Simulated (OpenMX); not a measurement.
```
I
1.0
     0.03461   -3.23766    0.00309
    -3.23954    0.03461   -0.03575
     1.55534    1.60560   -4.23977
I
1
Direct
  0.50000 0.50000 0.00000
```

Space group P-1; a structure from a database of computed crystals, not necessarily the ambient phase; changed on purpose from its base cell (cell strained at random at fixed volume).

These are results of OpenMX Kohn-Sham DFT of a periodic cell, PBE, OpenMX 2013 PBE set in OpenMX, not measurements.

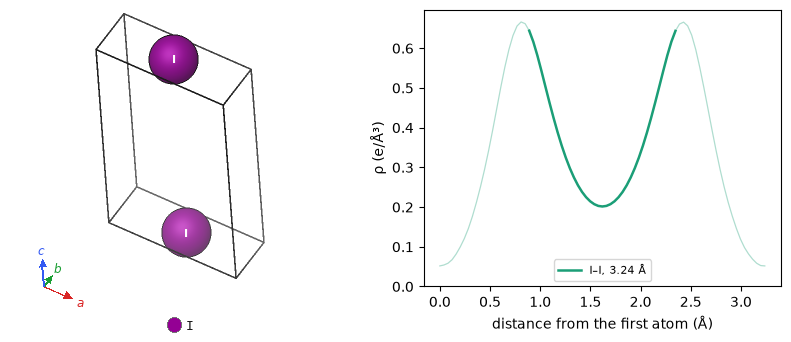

I. Valence charge density (pseudo) along straight lines between neighbouring atoms. Thin, pale parts lie inside the atomic spheres. The structure is drawn too.

Core electrons are replaced by pseudopotentials, and the valence fields are smoothed inside the atomic spheres.

What can be read from the curves?

Answer. I–I (3.24 Å): ρ at the midpoint is about 0.2 e/Å³.

Run time: the PBE single point behind this took 29 s of wall time on one thread of Intel Xeon 6975P-C (Granite Rapids). Command: `openmx I.dat -nt 1 > I.std`. The host was shared with other jobs.
